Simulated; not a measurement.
# The valence band of IrO2 as photoemission sees it, part 3 of 4

Aim: the valence spectrum of IrO2 from He I to hard X-rays, and which orbitals make each feature.

From the literature, measured:
- Spin–orbit splitting, Ir 4f core level splitting (4f5/2 - 4f7/2), approximate: 3 eV (XPS, monochromatic Al K-alpha; sintered polycrystalline pellet, fractured in vacuum; core-level 4f splitting from peak positions, not a valence band splitting). “Anomalies in the electronic structure of a 5d transition metal oxide, IrO2”, 2021, arxiv:2109.12330.
- Band energy, d-band center of the valence band photoemission spectrum relative to the Fermi level: -2.78 eV (valence band photoemission, background-corrected; rutile Ir oxide reference; Centroid computed from the measured valence band spectrum; occupied states only, includes O 2p contribution, depends on background and integration range). “Sub-10-nm-sized Au@AuxIr1−x metal-core/alloy-shell nanoparticles as highly durable catalysts for acidic water splitting”, 2024, pmc:10914371.

DFT, PBE, plane-wave PAW, default files, scalar-relativistic (the session's first sound run).

So far. Step 2 (Self-consistent run, DOS and bands): At this lattice the functional leaves a pressure of 5.0 GPa, which widens the bands against the functional's own equilibrium. The starting moments died away, so the state found is non-magnetic. At the Fermi level the DOS is 3.03 states/eV a cell, and on the broadened curves Ir 5d holds 56 % of the total there. Step 3 (With spin–orbit coupling): The starting moments have collapsed: the run ends non-magnetic.

## Step 4: With a Hubbard U

This step: DFT, PBE+U, plane-wave PAW, default files, scalar-relativistic.

Semilocal functionals spread d and f electrons too much; a Hubbard U localises them.

File input.yaml:

```yaml
crystal:
  lattice:
    - [4.5051, 0.0, 0.0]
    - [0.0, 4.5051, 0.0]
    - [0.0, 0.0, 3.1586]
  atoms:
    - { symbol: Ir, position: [0.5, 0.5, 0.5], spin: 0.6 }
    - { symbol: Ir, position: [0.0, 0.0, 0.0], spin: -0.6 }
    - { symbol: O, position: [0.8077, 0.1923, 0.5] }
    - { symbol: O, position: [0.6923, 0.6923, 0.0] }
    - { symbol: O, position: [0.1923, 0.8077, 0.5] }
    - { symbol: O, position: [0.3077, 0.3077, 0.0] }
magnetization:
  spin_polarized: true
kpoints:
  mp_grid: { grid: [6, 6, 8] }
  band_path:
    path:
      - [[0.0, 0.0, 0.0], [0.0, 0.5, 0.0], [0.5, 0.5, 0.0], [0.0, 0.0, 0.0], [0.0, 0.0, 0.5], [0.0, 0.5, 0.5], [0.5, 0.5, 0.5], [0.0, 0.0, 0.5]]
      - [[0.0, 0.5, 0.0], [0.0, 0.5, 0.5]]
      - [[0.5, 0.5, 0.0], [0.5, 0.5, 0.5]]
    npoints: 10
scf:
  occupations: { method: fermi_dirac, width: 0.02 }
  n_extra_bands: 16
hamiltonian:
  xc: pbe
  pseudopotentials: { kind: paw }
  hubbard: [{ species: Ir, l: d, u_eff: 2 }]
output:
  forces: true
  stress: true
  dos:
    projected: true
    de: 0.05
    e_range: [-30, 12]
    nscf_kmesh: { grid: [10, 10, 14] }
  fatbands: true
```

Run with:

```sh
dft run input.yaml --threads 2 --pin off --max-ram 4096MiB --backend cpu --events-out ev --progress --plain --runs-dir out
```

Numbers of over 12 decimals in the logs are rounded to 6 here.

Log:

```text
Ir: projections on atomic orbitals take those of the free atom [Kr 4d10 4f14] 5s2 5p6 5d7 6s2, of charge +0.00 (hamiltonian.pseudopotentials.projection_atoms); the dataset's partial waves leave at most 8.4e-5 of an orbital's norm unspanned inside its sphere
O: projections on atomic orbitals take those of the free atom [He] 2s2 2p4, of charge +0.00 (hamiltonian.pseudopotentials.projection_atoms); the dataset's partial waves leave at most 1.9e-8 of an orbital's norm unspanned inside its sphere
[...]
Crystal: 6 atoms, lattice volume = 64.107 Å³
Basis set: ecut = 420 eV, 1243 PW (Γ), exchange–correlation on 64×64×48 points (8 copies of the dense FFT grid, shifted against one another)
Bands: 45, of which v1, the nominal top of the filled ones, is band 29 counted from 1 (28 counted from 0)
Symmetry: 8 space group operations
[...]
k-points: 65 of 288
[...]
Starting moments: Σ|m| = 1.2 μB on 2 of 6 sites
[...]
SCF iter   1: F=—  HF=-26131.365640 eV  |F-HF|=—  |Δ(HF+E_count)|=         —  Δρ=5.02e-2 (↑5.02e-2 ↓5.02e-2)  dr2=2.40e0  dr2_m=1.75e-1  M=0.000 μB ∫|m|=0.497 μB  β_m=0.30  ethr=3.10e-3  ⟨swp⟩=6.0  Hψ=23589  notcnv=0  defer=62
[...]
SCF iter  20: F=-26132.174671 eV  HF=-26132.174671 eV  |F-HF|=2.18e-11  |Δ(HF+E_count)|=  3.42e-10  Δρ=1.45e-7 (↑1.45e-7 ↓1.44e-7)  dr2=2.62e-11  dr2_m=5.38e-12  M=0.000 μB ∫|m|=0.000 μB  ethr=4.04e-12  ⟨swp⟩=1.0  Hψ=13938  notcnv=0
SCF 1 converged in 20 iterations: F = -26132.174671 eV  dr2 = 2.62e-11
[...]
Starting moments: Σ|m| = 1.2 μB on 2 of 6 sites; this step starts from the density that it was given
[...]
SCF iter   5: F=-26132.174671 eV  HF=-26132.174671 eV  |F-HF|=1.82e-11  |Δ(HF+E_count)|=   1.74e-9  Δρ=1.32e-7 (↑1.32e-7 ↓1.11e-7)  dr2=1.53e-11  dr2_m=4.60e-12  M=0.000 μB ∫|m|=0.000 μB  ethr=7.52e-12  ⟨swp⟩=1.0  Hψ=12797  notcnv=0
an SCF along what the orbitals of the run's state read of its open shells (or to have them read: on a GPU, or by another smearing), with the run's symmetry operations kept, reached no lower state that the run goes on to. This is no proof of a minimum
Starting moments: Σ|m| = 6 μB on 2 of 6 sites
SCF iter   1: F=—  HF=-26128.634579 eV  |F-HF|=—  |Δ(HF+E_count)|=         —  Δρ=9.96e-2 (↑9.96e-2 ↓9.96e-2)  dr2=1.95e0  dr2_m=4.68e0  M=-0.000 μB ∫|m|=2.188 μB  β_m=0.30  ethr=3.10e-3  ⟨swp⟩=6.0  Hψ=23558  notcnv=0  defer=59
[...]
SCF iter  20: F=-26132.174671 eV  HF=-26132.174671 eV  |F-HF|=1.15e-9  |Δ(HF+E_count)|=  3.89e-10  Δρ=8.07e-7 (↑8.07e-7 ↓4.45e-7)  dr2=1.44e-9  dr2_m=3.81e-11  M=0.000 μB ∫|m|=0.000 μB  ethr=1.27e-11  ⟨swp⟩=1.0  Hψ=10844  notcnv=0
SCF 2 converged in 20 iterations: F = -26132.174671 eV  dr2 = 1.44e-9
[...]
SCF converged after 20 iterations
Magnetization: 0.0000 μB (29.0000 up, 29.0000 down)
Absolute magnetization: 0.0000 μB (∫|ρ↑−ρ↓|, with the PAW one-centre terms)
[...]
Per-site moments (μB) at R_I (Å): [(-4.388246175107769e-6, 0.808669), (4.500596742213618e-6, 0.808669), (2.0737232268825026e-7, 0.808669), (-1.4812846043984935e-7, 0.808669), (2.0737232271546868e-7, 0.808669), (-1.481284604848772e-7, 0.808669)]
Free energy (F): -26132.174671 eV
[...]
Internal energy: -26132.171208 eV  (E = F + TS)
E sigma→0 (E₀):  -26132.172940 eV
Entropy (-TS):   -0.003464 eV (-0.577 meV/atom)
Fermi energy:    14.074248 eV
[...]
--- Forces (eV/Å), atoms counted from 1 ---
  atom   1  Ir     0.00000000     0.00000000     0.00000000
  atom   2  Ir    -0.00000000    -0.00000000     0.00000000
  atom   3  O      0.04436779    -0.04436779     0.00000000
  atom   4  O     -0.04436782    -0.04436782     0.00000000
  atom   5  O     -0.04436779     0.04436779     0.00000000
  atom   6  O      0.04436782     0.04436782     0.00000000
  max |Σ_I F_I| component: 6.94e-18 eV/Å
--- Stress (GPa, compression-positive) ---
        5.539035       0.000000       0.000000
        0.000000       5.539035       0.000000
        0.000000       0.000000       5.874397
  P = ⅓ Tr σ = 5.6508 GPa (56.508 kbar)
--- Band table (eV; the first three rows and the last of 130) ---
  k-point 0 ↑: bands = [... 25 lower, 11.4590, 11.5041, 11.5940, 12.0845, 15.3762, 15.3886, 18.6522, 18.6999, ... 12 higher]
  k-point 1 ↑: bands = [... 25 lower, 11.8037, 12.0169, 12.4789, 12.4789, 15.2134, 15.7246, 18.3005, 18.3005, ... 12 higher]
  k-point 2 ↑: bands = [... 25 lower, 12.1530, 12.2394, 13.4022, 13.4022, 14.7628, 16.4357, 17.5988, 17.5988, ... 12 higher]
  k-point 64 ↓: bands = [... 25 lower, 11.8389, 12.9052, 12.9052, 13.5453, 13.5453, 16.8821, 16.8821, 17.8389, ... 12 higher]
Occupation matrices written to <dir>
```

It took 2.3 min on 2 threads of Arm Neoverse V2, shared host; peak memory 1.2 GiB; 4.5 min of CPU time.

Numbers from this step:

| Item | Value |
| --- | --- |
| free energy | -26132.1747 eV |
| energy at zero smearing | -26132.1729 eV |
| smearing term TS | 0.003464 eV |
| Fermi energy | 14.07 eV |
| pressure | 5.651 GPa |
| share of occupied states in no projected shell | 0.005 of the occupied states in the window |
| DOS at the Fermi level | 2.971 states/eV/cell |

The electronic bands at the labelled points (eV, zero at the Fermi level; # counts the bands kept):

```csv
point,up #15,up #16,up #17,up #18,down #15,down #16,down #17,down #18
Γ,-2.61,-2.52,-2.03,1.26,-2.61,-2.52,-2.03,1.26
X,-1.42,-1.42,-0.32,-0.32,-1.42,-1.42,-0.32,-0.32
M,-2.65,-2.65,0.23,0.23,-2.65,-2.65,0.23,0.23
Γ,-2.61,-2.52,-2.03,1.26,-2.61,-2.52,-2.03,1.26
Z,-0.70,-0.70,0.21,0.21,-0.70,-0.70,0.21,0.21
R,-2.27,-2.27,0.55,0.55,-2.27,-2.27,0.55,0.55
A,-1.21,-1.21,-0.57,-0.57,-1.21,-1.21,-0.57,-0.57
Z,-0.70,-0.70,0.21,0.21,-0.70,-0.70,0.21,0.21
jump to X,-1.42,-1.42,-0.32,-0.32,-1.42,-1.42,-0.32,-0.32
R,-2.27,-2.27,0.55,0.55,-2.27,-2.27,0.55,0.55
jump to M,-2.65,-2.65,0.23,0.23,-2.65,-2.65,0.23,0.23
A,-1.21,-1.21,-0.57,-0.57,-1.21,-1.21,-0.57,-0.57
```

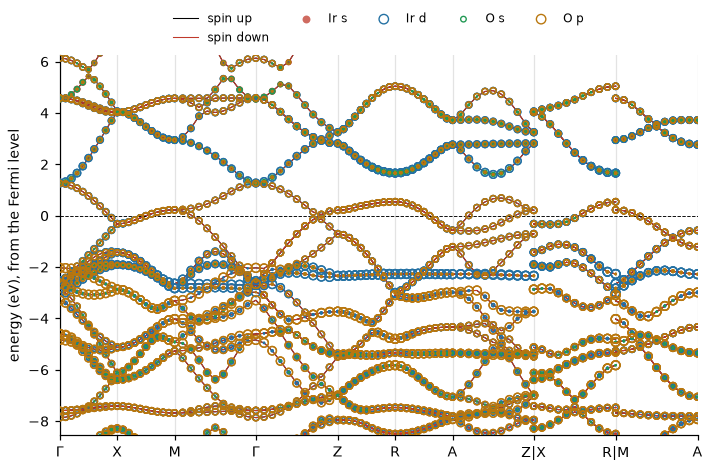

Electronic bands along the path; the two colours are the two spins; dots are coloured as in the legend, and their area grows with the weight.

The DOS has structure finer than the step of the table below, so its rows give means over 2.5 eV, whole bins alone (the curve runs from -22.4 to 11.9 eV). Peaks (eV: height): total -19.07: 15.0, -7.67: 11.4, -5.17: 6.76, -2.17: 8.27; O 2p -8.18: 2.88, -7.67: 6.93, -5.38: 4.81, -4.88: 4.12; Ir 5d -7.47: 4.48, -5.17: 1.89, -2.17: 5.95, 4.12: 1.76; Ir 6s 8.93: 0.617, 10.22: 0.627, 11.03: 0.779, 11.53: 0.571; Ir 6p* 9.82: 1.70, 11.12: 1.65.

* holds the states left over by the projection beside any projected weight of its own. The DOS by E, zero at the Fermi level; means over each step; values in states/eV/cell:

```csv
E (eV),total,O 2p,Ir 5d,Ir 6s,Ir 6p*,O 2s
-20.0,3.12,0.0166,0.249,0.195,0.0172,2.63
-17.5,0.0831,4.4e-4,0.00180,1.8e-4,6.9e-4,0.0797
-15.0,0,0,0,0,0,0
-12.5,0,0,0,0,0,0
-10.0,0.381,0.224,0.131,0.0209,0.00150,0.00454
-7.5,3.87,2.37,1.33,0.114,0.0261,0.0345
-5.0,4.19,2.89,1.16,0.0448,0.0511,0.0487
-2.5,4.03,1.72,2.22,0.0419,0.0345,0.0195
0.0,1.92,0.896,0.994,0.00823,0.0218,0.00486
2.5,1.66,0.399,1.01,0.0267,0.0370,0.186
5.0,1.61,0.650,0.809,0.0630,0.0339,0.0589
7.5,0.552,0.0819,0.0220,0.299,0.0932,0.0555
10.0,2.08,0.156,0.0240,0.570,1.30,0.0377
```

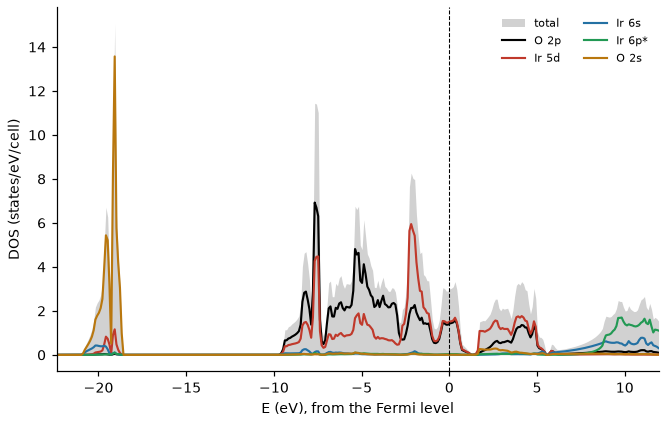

DOS against E.

Maxima picked by a test of local sharpness, so broad peaks and shoulders can be missing; peaks within 0.45 eV of a curve's cut are left out. Valence peaks, by row:

```csv
photon energy (eV),binding energy (eV),height (% of the maximum within 13 eV),main shell,its share (%)
150,19.15,150.9,O 2s,98.3
150,7.6,100,O 2p,86.12
150,5.25,93.67,O 2p,88.56
150,2.05,70.01,O 2p,63
150,0.3,35.94,O 2p,79.4
600,19.15,137.3,O 2s,94.5
600,7.6,63.03,Ir 5d,74.12
600,5.2,45.71,Ir 5d,62.75
600,2.1,100,Ir 5d,90.56
600,0.3,31.46,Ir 5d,83.09
1487,19.15,49.97,O 2s,84.04
1487,7.6,53.14,Ir 5d,95.41
1487,5.2,33.84,Ir 5d,92
1487,2.1,100,Ir 5d,98.27
1487,0.3,29.12,Ir 5d,97.42
5415,19.15,31.64,O 2s,73.09
5415,7.6,52.29,Ir 5d,97.43
5415,5.2,32.53,Ir 5d,96.15
5415,2.1,100,Ir 5d,98.74
5415,0.3,28.82,Ir 5d,98.9
```

Spectra as before, but with a recipe of its own (widths, and in some runs the light), which changes peak heights and what is resolved: Gaussian 0.2 eV, Lorentzian 0.1 eV plus 0.03 times the binding energy, linear light, analyser at 30°, Fermi edge at 77 K; some photon energies differ too.

Side by side:

```csv
quantity,this run,base run,difference
DOS at the Fermi level (states/eV/cell),2.9711,3.032,-0.0609
```

The starting moments have collapsed: the run ends non-magnetic.

## Step 5: With LDA

This step: DFT, LDA, plane-wave PAW, default files, scalar-relativistic.

The run is repeated with LDA on the same cell, to see how much the levels hang on the functional.

input.yaml: that of step 4 with these lines changed.

```diff
@@ -26,5 +26,4 @@
 hamiltonian:
-  xc: pbe
+  xc: lda
   pseudopotentials: { kind: paw }
-  hubbard: [{ species: Ir, l: d, u_eff: 2 }]
 output:
```

Log:

```text
[...]
Crystal: 6 atoms, lattice volume = 64.107 Å³
Basis set: ecut = 420 eV, 1243 PW (Γ)
Bands: 45, of which v1, the nominal top of the filled ones, is band 29 counted from 1 (28 counted from 0)
Symmetry: 8 space group operations
[...]
k-points: 65 of 288
[...]
Starting moments: Σ|m| = 1.2 μB on 2 of 6 sites
[...]
SCF iter  10: F=-25543.108484 eV  HF=-25543.108484 eV  |F-HF|=4.93e-8  |Δ(HF+E_count)|=   4.48e-8  Δρ=4.91e-6 (↑4.91e-6 ↓4.91e-6)  dr2=6.09e-8  dr2_m=1.69e-11  M=0.000 μB ∫|m|=0.000 μB  ethr=1.72e-10  ⟨swp⟩=7.4  Hψ=27545  notcnv=0
SCF 1 converged in 10 iterations: F = -25543.108484 eV  dr2 = 6.09e-8
[...]
SCF converged after 10 iterations
Magnetization: 0.0000 μB (29.0000 up, 29.0000 down)
Absolute magnetization: 0.0000 μB (∫|ρ↑−ρ↓|, with the PAW one-centre terms)
[...]
Per-site moments (μB) at R_I (Å): [(1.851995619691851e-6, 0.808669), (-1.856857726713084e-6, 0.808669), (7.252919788964924e-8, 0.808669), (-6.715850260169658e-8, 0.808669), (7.252919780216679e-8, 0.808669), (-6.715850259120484e-8, 0.808669)]
Free energy (F): -25543.108484 eV
[...]
Internal energy: -25543.104334 eV  (E = F + TS)
E sigma→0 (E₀):  -25543.106409 eV
Entropy (-TS):   -0.004149 eV (-0.692 meV/atom)
Fermi energy:    14.061434 eV
[...]
--- Forces (eV/Å), atoms counted from 1 ---
  atom   1  Ir     0.00000000     0.00000000     0.00000000
  atom   2  Ir    -0.00000000    -0.00000000     0.00000000
  atom   3  O      0.13268309    -0.13268309     0.00000000
  atom   4  O     -0.13268588    -0.13268588     0.00000000
  atom   5  O     -0.13268309     0.13268309     0.00000000
  atom   6  O      0.13268588     0.13268588     0.00000000
  max |Σ_I F_I| component: 8.33e-17 eV/Å
--- Stress (GPa, compression-positive) ---
      -10.881165      -0.000004       0.000000
       -0.000004     -10.881165       0.000000
        0.000000       0.000000     -12.520985
  P = ⅓ Tr σ = -11.4278 GPa (-114.278 kbar)
--- Band table (eV; the first three rows and the last of 130) ---
  k-point 0 ↑: bands = [... 25 lower, 11.6704, 11.7327, 11.7764, 11.8505, 14.8579, 15.3632, 18.1711, 18.1711, ... 12 higher]
  k-point 1 ↑: bands = [... 25 lower, 12.0111, 12.0182, 12.4762, 12.4763, 15.2019, 15.2177, 17.7702, 17.7702, ... 12 higher]
  k-point 2 ↑: bands = [... 25 lower, 12.2082, 12.4767, 13.3878, 13.3878, 14.7549, 15.9639, 17.0635, 17.0636, ... 12 higher]
  k-point 64 ↓: bands = [... 25 lower, 12.3318, 12.8643, 12.8643, 13.5916, 13.5916, 16.3072, 16.3072, 17.2961, ... 12 higher]
```

Run time: 61 s. Hardware: 2 threads; peak memory 0.78 GiB.

This step gave:

| Quantity | Value |
| --- | --- |
| free energy | -25543.1085 eV |
| energy at zero smearing | -25543.1064 eV |
| smearing term TS | 0.004149 eV |
| Fermi energy | 14.06 eV |
| pressure | -11.43 GPa |
| share of occupied states in no projected shell | 0.0054 of the occupied states in the window |
| DOS at the Fermi level | 2.997 states/eV/cell |

Electronic bands along the path, in eV, zero at the Fermi level; # counts the bands kept:

```csv
point,up #15,up #16,up #17,up #18,down #15,down #16,down #17,down #18
Γ,-2.38,-2.33,-2.26,0.75,-2.38,-2.33,-2.26,0.75
X,-1.29,-1.29,-0.31,-0.31,-1.29,-1.29,-0.31,-0.31
M,-2.40,-2.40,0.20,0.20,-2.40,-2.40,0.20,0.20
Γ,-2.38,-2.33,-2.26,0.75,-2.38,-2.33,-2.26,0.75
Z,-0.70,-0.70,0.24,0.24,-0.70,-0.70,0.24,0.24
R,-1.75,-1.75,0.53,0.53,-1.75,-1.75,0.53,0.53
A,-1.24,-1.24,-0.52,-0.52,-1.24,-1.24,-0.52,-0.52
Z,-0.70,-0.70,0.24,0.24,-0.70,-0.70,0.24,0.24
jump to X,-1.29,-1.29,-0.31,-0.31,-1.29,-1.29,-0.31,-0.31
R,-1.75,-1.75,0.53,0.53,-1.75,-1.75,0.53,0.53
jump to M,-2.40,-2.40,0.20,0.20,-2.40,-2.40,0.20,0.20
A,-1.24,-1.24,-0.52,-0.52,-1.24,-1.24,-0.52,-0.52
```

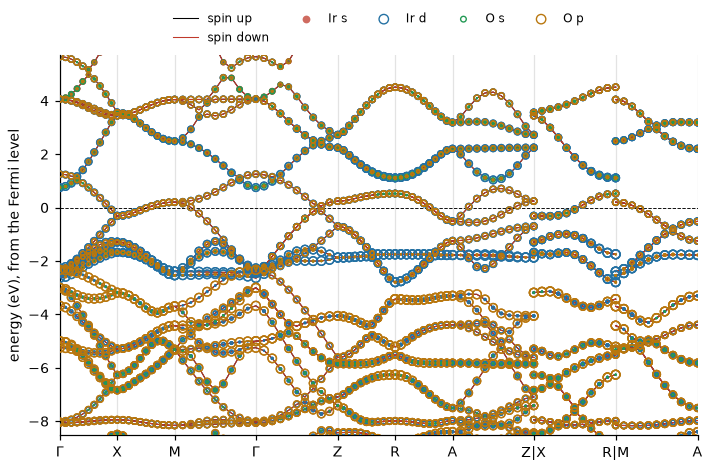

Electronic bands along the path; the two colours are the two spins; dots are coloured as in the legend, and their area grows with the weight.

Side by side:

```csv
quantity,this run,base run,difference
DOS at the Fermi level (states/eV/cell),2.9971,3.032,-0.0349
```

The starting moments have collapsed: the run ends non-magnetic.

(Part 3 of 4 ends here.)

[Logs are printed without paths, hosts, clocks, repeated set-up lines and the standing remarks that a program may print on its own settings, such as how far it seeks lower states.]

[Hosts, paths, dates, database ids (printed as entryN), source tags and the programs' standing remarks are cut or masked in the printed files.]

[Maps of the electrostatic potential energy from the program leave out the sawtooth potential of an applied field or a dipole correction, so their vacuum need not be flat; work functions include it.]

[Peak lists hold at most the 14 tallest peaks of each spectrum; further lines can be left out.]
